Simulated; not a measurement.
# Where B_N puts its levels in the gap of Si3N4 (P6_3/m)

Wanted: the transition levels of a substitutional impurity in Si3N4 (P6_3/m), from a cell of 126 host atoms with 1 N taken out and 1 B put in.

Method: place-levels on PBEsol runs: charge-transition levels and formation energies with image-charge correction and potential alignment at the atomic sites; PAW set soft_1.

## Step 1: The structure

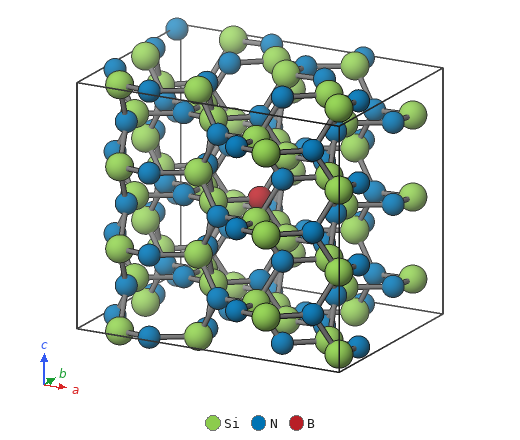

The cell as given, slightly off an axis (silicon green, nitrogen blue, boron red). Bonds to atoms that aren't drawn are left out. Some periodic images of atoms are drawn too.

The cell holds 126 atoms: 54 Si, 71 N and 1 B. Cell: a = 13.206 Å, b = 13.206 Å, c = 8.731 Å, α = 90.0°, β = 90.0°, γ = 120.0°. It derives from Si3N4 (space group P6_3/m). Nearest the centre at fractional (0.576, 0.453, 0.583): B83 at 0.00 Å, Si101 at 1.74 Å, Si59 at 1.74 Å, Si56 at 1.74 Å, N62 at 2.78 Å, N123 at 2.82 Å, N81 at 2.82 Å, N116 at 2.82 Å.

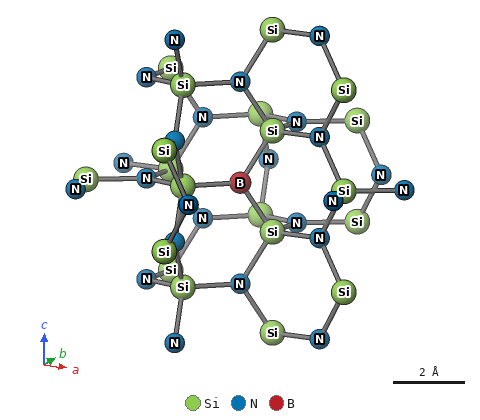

The atoms within 5 Å of the centre.

Screening for the image-charge correction: ε∞ = (4.29, 4.29, 4.37), ε0 = (8.29, 8.29, 8.25), from a response run on this crystal (DFPT, PBEsol) at that run's own cell.

The cell's shortest repeat is 8.7 Å.

## Step 2: The runs of each charge state

A transition level is the Fermi level at which two charge states cost the same, so each charge needs its own total energy, at its own relaxed structure.

Each atom starts 0.05 Å or so off its site in a random direction: a symmetric start keeps its symmetry, and would miss off-centre moves and Jahn–Teller distortions. Forces are taken at one point at (¼, ¼, ¼). The cell holds 2 electrons more than the neutral one, with a uniform background that keeps it neutral on the whole.

The sampling was tested on the host first: at the k-points planned (1x1x1 shifted 0.25 0.25 0.25) its energy lies 0.000 eV an atom from the dense-mesh value, under the bound of 0.02 eV set for this test; that bounds the host's error, not the defect's.

One state's input; the others differ in charge, spin, start and seed, and in occupations where the table says so.

qm2.relax/input.yaml

```yaml
crystal:
  lattice:
    - [11.43668588, 6.60297367, 0.0]
    - [-11.43668588, 6.60297367, 0.0]
    - [0.0, 0.0, 8.73076733]
  atoms:
    - { symbol: Si, position: [0.01950046, 0.80655545, 0.25] }
    - { symbol: Si, position: [0.3528338, 0.47322211, 0.25] }
    - { symbol: Si, position: [0.68616713, 0.13988878, 0.25] }
    - { symbol: Si, position: [0.21294502, 0.01950046, 0.08333333] }
    - { symbol: Si, position: [0.54627835, 0.68616713, 0.08333333] }
    - { symbol: Si, position: [0.87961168, 0.3528338, 0.08333333] }
    - { symbol: Si, position: [0.13988878, 0.45372165, 0.08333333] }
    - { symbol: Si, position: [0.47322211, 0.12038832, 0.08333333] }
    - { symbol: Si, position: [0.80655545, 0.78705498, 0.08333333] }
    - { symbol: Si, position: [0.19344455, 0.21294502, 0.25] }
    - { symbol: Si, position: [0.52677789, 0.87961168, 0.25] }
    - { symbol: Si, position: [0.86011122, 0.54627835, 0.25] }
    - { symbol: Si, position: [0.12038832, 0.6471662, 0.25] }
    - { symbol: Si, position: [0.45372165, 0.31383287, 0.25] }
    - { symbol: Si, position: [0.78705498, 0.98049954, 0.25] }
    - { symbol: Si, position: [0.31383287, 0.86011122, 0.08333333] }
    - { symbol: Si, position: [0.6471662, 0.52677789, 0.08333333] }
    - { symbol: Si, position: [0.98049954, 0.19344455, 0.08333333] }
    - { symbol: "N", position: [0.0, 0.66666667, 0.25] }
    - { symbol: "N", position: [0.33333333, 0.33333333, 0.25] }
    - { symbol: "N", position: [0.66666667, 0.0, 0.25] }
    - { symbol: "N", position: [0.0, 0.33333333, 0.08333333] }
    - { symbol: "N", position: [0.33333333, 0.0, 0.08333333] }
    - { symbol: "N", position: [0.66666667, 0.66666667, 0.08333333] }
    - { symbol: "N", position: [0.21345843, 0.45653274, 0.25] }
    - { symbol: "N", position: [0.54679176, 0.12319941, 0.25] }
    - { symbol: "N", position: [0.8801251, 0.78986608, 0.25] }
    - { symbol: "N", position: [0.09025902, 0.8801251, 0.08333333] }
    - { symbol: "N", position: [0.42359235, 0.54679176, 0.08333333] }
    - { symbol: "N", position: [0.75692569, 0.21345843, 0.08333333] }
    - { symbol: "N", position: [0.12319941, 0.57640765, 0.08333333] }
    - { symbol: "N", position: [0.45653274, 0.24307431, 0.08333333] }
    - { symbol: "N", position: [0.78986608, 0.90974098, 0.08333333] }
    - { symbol: "N", position: [0.21013392, 0.09025902, 0.25] }
    - { symbol: "N", position: [0.54346726, 0.75692569, 0.25] }
    - { symbol: "N", position: [0.87680059, 0.42359235, 0.25] }
    - { symbol: "N", position: [0.1198749, 0.21013392, 0.08333333] }
    - { symbol: "N", position: [0.45320824, 0.87680059, 0.08333333] }
    - { symbol: "N", position: [0.78654157, 0.54346726, 0.08333333] }
    - { symbol: "N", position: [0.24307431, 0.78654157, 0.25] }
    - { symbol: "N", position: [0.57640765, 0.45320824, 0.25] }
    - { symbol: "N", position: [0.90974098, 0.1198749, 0.25] }
    - { symbol: Si, position: [0.01950046, 0.80655545, 0.58333333] }
    - { symbol: Si, position: [0.3528338, 0.47322211, 0.58333333] }
    - { symbol: Si, position: [0.68616713, 0.13988878, 0.58333333] }
    - { symbol: Si, position: [0.21294502, 0.01950046, 0.41666667] }
    - { symbol: Si, position: [0.54627835, 0.68616713, 0.41666667] }
    - { symbol: Si, position: [0.87961168, 0.3528338, 0.41666667] }
    - { symbol: Si, position: [0.13988878, 0.45372165, 0.41666667] }
    - { symbol: Si, position: [0.47322211, 0.12038832, 0.41666667] }
    - { symbol: Si, position: [0.80655545, 0.78705498, 0.41666667] }
    - { symbol: Si, position: [0.19344455, 0.21294502, 0.58333333] }
    - { symbol: Si, position: [0.52677789, 0.87961168, 0.58333333] }
    - { symbol: Si, position: [0.86011122, 0.54627835, 0.58333333] }
    - { symbol: Si, position: [0.12038832, 0.6471662, 0.58333333] }
    - { symbol: Si, position: [0.45372165, 0.31383287, 0.58333333] }
    - { symbol: Si, position: [0.78705498, 0.98049954, 0.58333333] }
    - { symbol: Si, position: [0.31383287, 0.86011122, 0.41666667] }
    - { symbol: Si, position: [0.6471662, 0.52677789, 0.41666667] }
    - { symbol: Si, position: [0.98049954, 0.19344455, 0.41666667] }
    - { symbol: "N", position: [0.0, 0.66666667, 0.58333333] }
    - { symbol: "N", position: [0.33333333, 0.33333333, 0.58333333] }
    - { symbol: "N", position: [0.66666667, 0.0, 0.58333333] }
    - { symbol: "N", position: [0.0, 0.33333333, 0.41666667] }
    - { symbol: "N", position: [0.33333333, 0.0, 0.41666667] }
    - { symbol: "N", position: [0.66666667, 0.66666667, 0.41666667] }
    - { symbol: "N", position: [0.21345843, 0.45653274, 0.58333333] }
    - { symbol: "N", position: [0.54679176, 0.12319941, 0.58333333] }
    - { symbol: "N", position: [0.8801251, 0.78986608, 0.58333333] }
    - { symbol: "N", position: [0.09025902, 0.8801251, 0.41666667] }
    - { symbol: "N", position: [0.42359235, 0.54679176, 0.41666667] }
    - { symbol: "N", position: [0.75692569, 0.21345843, 0.41666667] }
    - { symbol: "N", position: [0.12319941, 0.57640765, 0.41666667] }
    - { symbol: "N", position: [0.45653274, 0.24307431, 0.41666667] }
    - { symbol: "N", position: [0.78986608, 0.90974098, 0.41666667] }
    - { symbol: "N", position: [0.21013392, 0.09025902, 0.58333333] }
    - { symbol: "N", position: [0.54346726, 0.75692569, 0.58333333] }
    - { symbol: "N", position: [0.87680059, 0.42359235, 0.58333333] }
    - { symbol: "N", position: [0.1198749, 0.21013392, 0.41666667] }
    - { symbol: "N", position: [0.45320824, 0.87680059, 0.41666667] }
    - { symbol: "N", position: [0.78654157, 0.54346726, 0.41666667] }
    - { symbol: "N", position: [0.24307431, 0.78654157, 0.58333333] }
    - { symbol: B, position: [0.57640765, 0.45320824, 0.58333333] }
    - { symbol: "N", position: [0.90974098, 0.1198749, 0.58333333] }
    - { symbol: Si, position: [0.01950046, 0.80655545, 0.91666667] }
    - { symbol: Si, position: [0.3528338, 0.47322211, 0.91666667] }
    - { symbol: Si, position: [0.68616713, 0.13988878, 0.91666667] }
    - { symbol: Si, position: [0.21294502, 0.01950046, 0.75] }
    - { symbol: Si, position: [0.54627835, 0.68616713, 0.75] }
    - { symbol: Si, position: [0.87961168, 0.3528338, 0.75] }
    - { symbol: Si, position: [0.13988878, 0.45372165, 0.75] }
    - { symbol: Si, position: [0.47322211, 0.12038832, 0.75] }
    - { symbol: Si, position: [0.80655545, 0.78705498, 0.75] }
    - { symbol: Si, position: [0.19344455, 0.21294502, 0.91666667] }
    - { symbol: Si, position: [0.52677789, 0.87961168, 0.91666667] }
    - { symbol: Si, position: [0.86011122, 0.54627835, 0.91666667] }
    - { symbol: Si, position: [0.12038832, 0.6471662, 0.91666667] }
    - { symbol: Si, position: [0.45372165, 0.31383287, 0.91666667] }
    - { symbol: Si, position: [0.78705498, 0.98049954, 0.91666667] }
    - { symbol: Si, position: [0.31383287, 0.86011122, 0.75] }
    - { symbol: Si, position: [0.6471662, 0.52677789, 0.75] }
    - { symbol: Si, position: [0.98049954, 0.19344455, 0.75] }
    - { symbol: "N", position: [0.0, 0.66666667, 0.91666667] }
    - { symbol: "N", position: [0.33333333, 0.33333333, 0.91666667] }
    - { symbol: "N", position: [0.66666667, 0.0, 0.91666667] }
    - { symbol: "N", position: [0.0, 0.33333333, 0.75] }
    - { symbol: "N", position: [0.33333333, 0.0, 0.75] }
    - { symbol: "N", position: [0.66666667, 0.66666667, 0.75] }
    - { symbol: "N", position: [0.21345843, 0.45653274, 0.91666667] }
    - { symbol: "N", position: [0.54679176, 0.12319941, 0.91666667] }
    - { symbol: "N", position: [0.8801251, 0.78986608, 0.91666667] }
    - { symbol: "N", position: [0.09025902, 0.8801251, 0.75] }
    - { symbol: "N", position: [0.42359235, 0.54679176, 0.75] }
    - { symbol: "N", position: [0.75692569, 0.21345843, 0.75] }
    - { symbol: "N", position: [0.12319941, 0.57640765, 0.75] }
    - { symbol: "N", position: [0.45653274, 0.24307431, 0.75] }
    - { symbol: "N", position: [0.78986608, 0.90974098, 0.75] }
    - { symbol: "N", position: [0.21013392, 0.09025902, 0.91666667] }
    - { symbol: "N", position: [0.54346726, 0.75692569, 0.91666667] }
    - { symbol: "N", position: [0.87680059, 0.42359235, 0.91666667] }
    - { symbol: "N", position: [0.1198749, 0.21013392, 0.75] }
    - { symbol: "N", position: [0.45320824, 0.87680059, 0.75] }
    - { symbol: "N", position: [0.78654157, 0.54346726, 0.75] }
    - { symbol: "N", position: [0.24307431, 0.78654157, 0.91666667] }
    - { symbol: "N", position: [0.57640765, 0.45320824, 0.91666667] }
    - { symbol: "N", position: [0.90974098, 0.1198749, 0.91666667] }
  host:
    repeats: [1, 1, 3]
    atoms:
      - { symbol: Si, position: [0.01950046, 0.80655545, 0.75] }
      - { symbol: Si, position: [0.3528338, 0.47322211, 0.75] }
      # ... 40 more atoms of the perfect host
total_charge: -2
basis:
  ecutwfc: 420
  xc_grid: 2
hamiltonian:
  xc: pbesol
  pseudopotentials: { kind: paw, paw: { folder: soft_1 }, xc_functional: pbe }
kpoints:
  mp_grid: { grid: [1, 1, 1], shift: [0.25, 0.25, 0.25] }
scf:
  occupations: { method: fixed }
  max_iter: 80
output:
  forces: true
  charged_corrections:
    epsilon: [4.29, 4.29, 4.37]
    static_epsilon: [8.29, 8.29, 8.25]
    defect_position: [0.576408, 0.453208, 0.583333]
relax:
  f_tol: 0.02
  max_steps: 80
  random_displacement: { amplitude: 0.05, seed: 8596 }
checkpoint:
  write: "../qm2.relax.run"
  compress: false
  write_wavefunctions: true
  write_every: 100000
```

Started as:

```bash
$ dft run input.yaml --threads 4 --pin off --max-ram 15073MiB --backend cpu --events-out ev --progress --plain --runs-dir out
```

The relaxed structure is kept and the sampling changed to a 2×2×2 shifted mesh.

The run of this state that the levels use, under PBEsol:

qm2.point/input.yaml

```yaml
crystal:
  checkpoint: "../qm2.relax.run"
  host: checkpoint
total_charge: -2
basis:
  ecutwfc: 420
  xc_grid: 2
hamiltonian:
  xc: pbesol
  pseudopotentials: { kind: paw, paw: { folder: soft_1 }, xc_functional: pbe }
kpoints:
  mp_grid: { grid: [2, 2, 2], shift: [0.5, 0.5, 0.5] }
scf:
  occupations: { method: fermi_dirac, width: 0.01 }
  max_iter: 80
output:
  forces: true
  eigenvalues: true
  charged_corrections:
    epsilon: [4.29, 4.29, 4.37]
    static_epsilon: [8.29, 8.29, 8.25]
    defect_position: [0.576408, 0.453208, 0.583333]
  eigenstates: { localisation: true }
  populations: true
  band_densities: [{ bands: [v1, v1] }, { bands: [c1, c1] }]
  write_density: true
  write_potential: true
  volumetric_format: npy
  elf: true
checkpoint:
  read: "../qm2.relax.run"
  write: "../qm2.point.run"
  compress: false
  write_wavefunctions: false
  write_every: 100000
```

Relaxations under PBEsol at one point at (¼, ¼, ¼); times on 4 threads of Arm Neoverse V1, shared host:

| charge | moment (μB) | occupations | outcome | steps | largest displacement against the far atoms (Å) | time |
| --- | --- | --- | --- | --- | --- | --- |
| −2 | 0 | fixed | converged | 13 | 0.68 | 6.1 min |
| −1 | 1 | fixed | converged | 6 | 0.15 | 7 min |
| 0 | 0 | fixed | converged | 7 | 0.20 | 3.6 min |
| 0 | 2 | fixed | converged | 9 | 0.21 | 11 min |
| +1 | 1 | fixed | converged | 9 | 0.22 | 11 min |
| +1 | 3 | fixed | converged | 9 | 0.25 | 11 min |

Single points under PBEsol at a 2×2×2 shifted mesh; times on 4 threads of Arm Neoverse V1, shared host:

| charge | moment (μB) | occupations | outcome | time |
| --- | --- | --- | --- | --- |
| −2 | 0 | fermi-dirac | converged | 3.9 min |
| −1 | 1 | fermi-dirac | converged | 8 min |
| 0 | 0 | fermi-dirac | converged | 3.9 min |
| 0 | 2 | fermi-dirac | converged | 9.2 min |
| +1 | 1 | fermi-dirac | converged | 8.8 min |
| +1 | 3 | fermi-dirac | converged | 8.9 min |

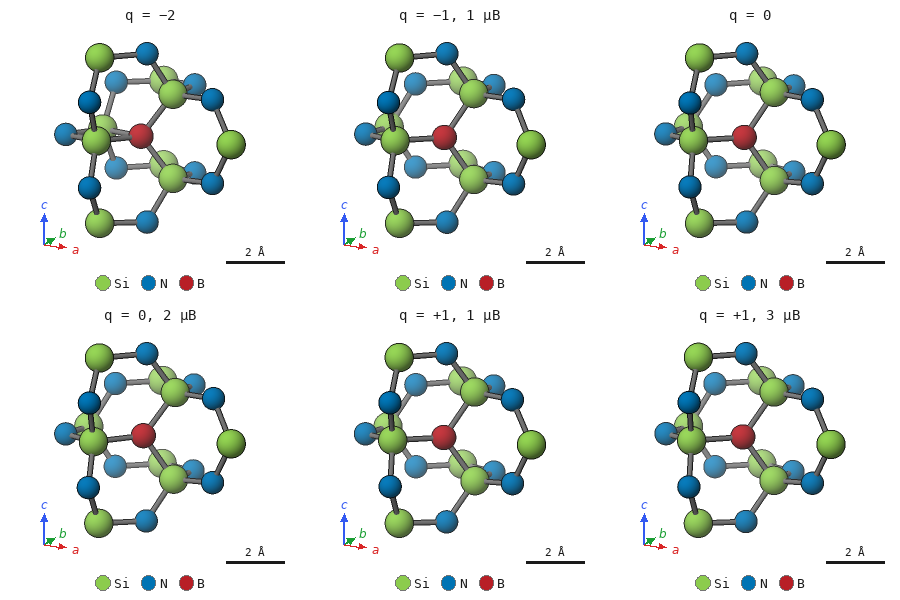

The structures near the centre after relaxation with PBEsol, by charge.

Distances (Å) from B83 to the nearest atoms after relaxation with PBEsol:

| charge | moment (μB) | 1. | 2. | 3. | 4. | 5. | 6. |
| --- | --- | --- | --- | --- | --- | --- | --- |
| −2 | 0 | Si 1.84 | Si 1.84 | Si 1.85 | Si 2.04 | N 2.63 | N 2.88 |
| −1 | 1 | Si 1.83 | Si 1.83 | Si 1.83 | N 2.82 | N 2.92 | N 2.92 |
| 0 | 0 | Si 1.88 | Si 1.88 | Si 1.89 | N 2.82 | N 2.90 | N 2.90 |
| 0 | 2 | Si 1.86 | Si 1.87 | Si 1.90 | N 2.80 | N 2.83 | N 2.90 |
| +1 | 1 | Si 1.90 | Si 1.90 | Si 1.91 | N 2.81 | N 2.88 | N 2.90 |
| +1 | 3 | Si 1.90 | Si 1.90 | Si 1.93 | N 2.76 | N 2.89 | N 2.90 |

(Continued in part 2 of 2.)

[Logs are printed without paths, hosts, clocks, repeated set-up lines and the standing remarks that a program may print on its own settings, such as how far it seeks lower states.]

[Hosts, paths, dates, database ids (printed as entryN), source tags and the programs' standing remarks are cut or masked in the printed files.]

[Where a table of states has a column of steps, it counts the stored structures, which are thinned; the runs took as many ionic steps or more.]

[A defect's name tells the site on which it was built; relaxed atoms can leave that site.]

[For some hosts the program warned that the k-mesh of the response run may be too coarse for force constants and the static dielectric constant; such warnings are not shown here.]
